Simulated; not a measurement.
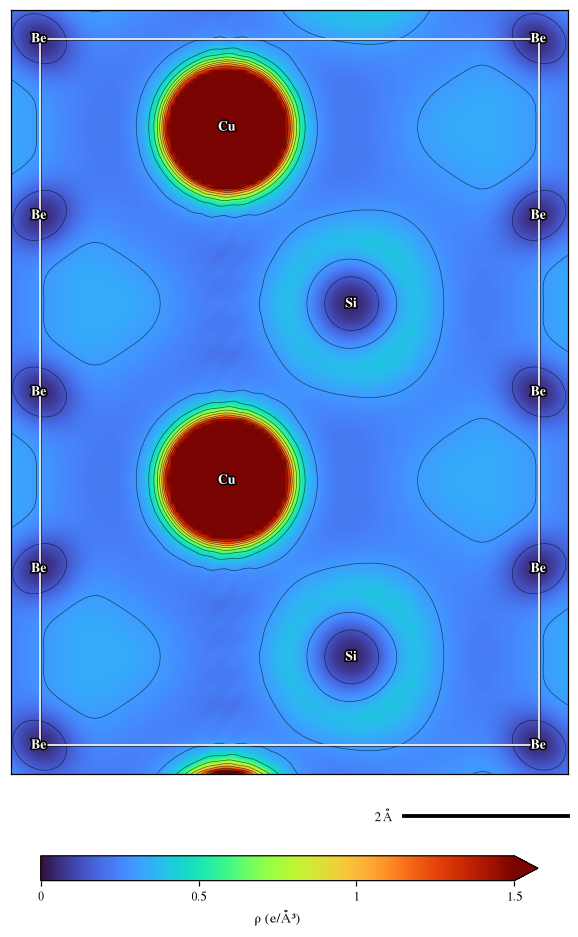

Figure. Be4CuSi. Valence electron density on the (101) plane of the conventional cell.

Space group F-43m; a structure from a database of computed crystals, not necessarily the ambient phase; computed without spin polarisation.

The calculation used DFT PBEsol, plane waves, PAW.

In a PAW calculation such maps are meaningful between the atoms, not at the nuclei.

> Interpret the plot.

The section cuts through Be, Si and Cu sites. Be–Be (2.16 Å): ρ at the midpoint is about 0.29 e/Å³. Be–Si (2.54 Å): ρ is about 0.28 e/Å³ halfway. Be–Cu (2.54 Å): ρ at the midpoint is about 0.25 e/Å³. Cu–Si (2.65 Å): ρ is about 0.28 e/Å³ halfway. Between the atoms the lowest density in this plane is 0.2 e/Å³.

> Does the calculation make it a metal, or give it a gap?

It is gapless in this calculation (a metal or semimetal).

Run time: the run behind this (6 atoms in its input) needed 2.1 s of wall time on one thread of Intel Xeon 6975P-C (Granite Rapids). The host was shared, and the program was a development build.
